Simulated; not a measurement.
# Quasi-harmonic free energies of ZrS₂

ZrS₂ (space group P3̄m1, No. 164). Phonons at six volumes (LDA) give the vibrational free energy that is added to the static energy. Triangles mark the minima; the curves are shifted so that they don't overlap.

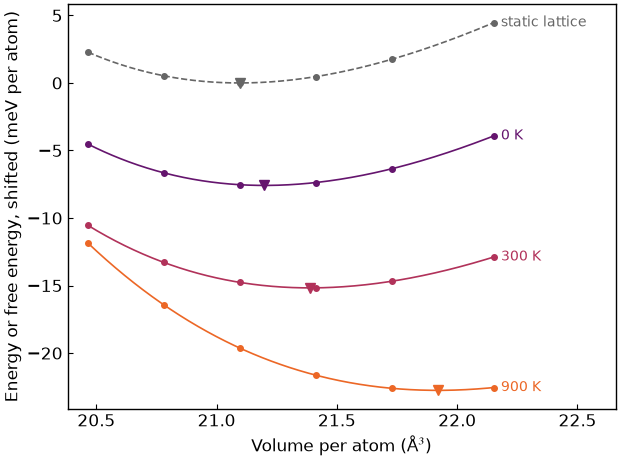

Zero-point vibrations alone move the best volume from 21.10 to 21.20 Å³ per atom, by 0.48 %. At 900 K the minimum lies at 21.92 Å³, 3.4 % above that at 0 K. Where phonons soften on expansion, a larger volume gains entropy, and with temperature that outweighs the elastic cost.

Unless a measurement is named, the values are calculated.

Cost of the run (DFPT phonons, LDA, ZrS2, 3 atoms, k-mesh 12×12×6, cutoff 420 eV, q-mesh 3×3×2): 15 s of wall time on 1 × NVIDIA GB200 (shared by up to 2 runs) with 18 threads of Arm Neoverse V2, shared host.
